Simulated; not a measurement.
# Magnons of Fe₃Ge

Fe₃Ge in the hexagonal space group P6₃/mmc; a = 5.169 Å and c = 4.222 Å. Magnons computed with PBEsol, from exchange couplings between the atomic moments.

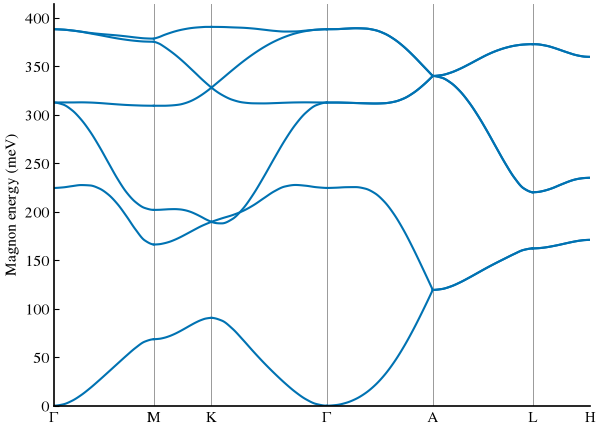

The order computed is ferromagnetic, with moments of 2.15 μB on Fe. It is the lowest of the few orders that were tried for this material, which needn't be the order found in nature. Six branches, one for each magnetic atom of the cell, reach up to 390.6 meV, at K. From Γ towards M the lowest branch starts as the square of the wavevector, as it should in a ferromagnet; the stiffness in that direction is about 320 meV Å². The calculation is adiabatic: no gap from magnetic anisotropy, and no damping, which in a metal can wash out the upper branches.

Measured cost: 31 min on 8 threads of Arm Neoverse V2, shared host (SCF, exchange couplings and bands, from a saved state, PBEsol, spin-polarised, Fe3Ge, 8 atoms, k-mesh 8×8×10, cutoff 420 eV). The earlier runs whose files it reads are not counted.
